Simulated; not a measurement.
```
Al O
1.0
     3.24680    0.00000    0.00000
    -1.62340    2.81181    0.00000
     0.00000    0.00000   17.97220
Al O
6 9
Direct
  0.66667 0.33333 0.14036
  0.33333 0.66667 0.47370
  0.00000 0.00000 0.80703
  0.00000 0.00000 0.30677
  0.66667 0.33333 0.64011
  0.33333 0.66667 0.97344
  0.66667 0.33333 0.30517
  0.33333 0.66667 0.63850
  0.00000 0.00000 0.97183
  0.33333 0.66667 0.08455
  0.00000 0.00000 0.41788
  0.66667 0.33333 0.75122
  0.00000 0.00000 0.19348
  0.66667 0.33333 0.52681
  0.33333 0.66667 0.86014
```

Space group R3m; a structure from a database of computed crystals, not necessarily the ambient phase; not relaxed (largest force 0.3 eV/Å); computed pressure about −25 GPa in this cell; PAW files of the earlier set (soft_1).

These are results of DFT PBE, scalar-relativistic, plane waves, PAW, not measurements.

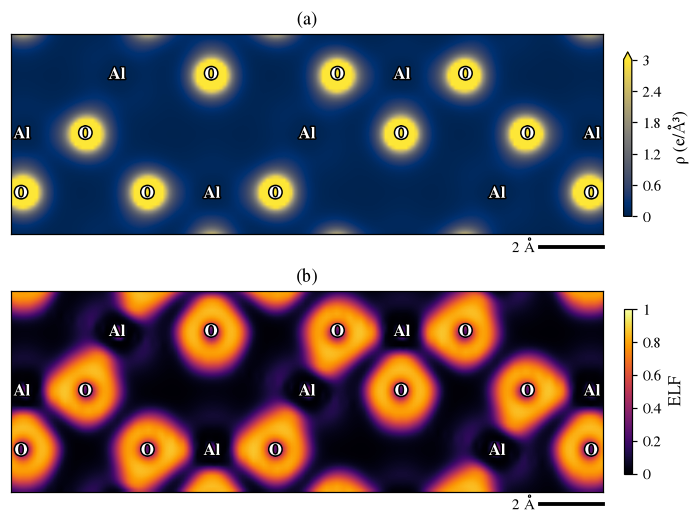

Al$_{2}$O$_{3}$. (a) valence charge density (pseudo); (b) ELF on the (110) plane of the conventional cell.

Core electrons are frozen (PAW), and the valence fields are smoothed inside the atomic spheres.

Question: What do the fields say about this system?

Answer: Atoms in the plane: Al and O.
Al–O (1.87 Å): ρ at the midpoint is about 0.62 e/Å³; the ELF peaks at about 0.85 in the valence shell of O, 0.7 Å from its nucleus, and is about 0.80 at the midpoint.
Al–O (2.00 Å): ρ is about 0.5 e/Å³ halfway; the ELF peaks at about 0.85 in the valence shell of O, 0.7 Å from its nucleus, and is about 0.80 at the midpoint.
Al–O (2.13 Å): ρ is about 0.39 e/Å³ halfway; the ELF peaks at about 0.85 in the valence shell of O, 0.7 Å from its nucleus, and is about 0.75 at the midpoint.
Between the atoms the lowest density in this plane is 0.02 e/Å³.
The ELF also peaks beside O, away from the bonds: lone-pair regions.

Timing: the PBE single point behind this (5 atoms in its input) took 12 s of wall time on one thread of Intel Xeon Platinum 8259CL (Skylake/Cascade Lake), with a peak memory of 0.44 GiB. Launch command: `dft run input.yaml --threads 1 --pin off --max-ram 2048MiB --backend cpu --events-out ev --progress --plain --runs-dir out`. The host was shared with other jobs. The program was a development build.
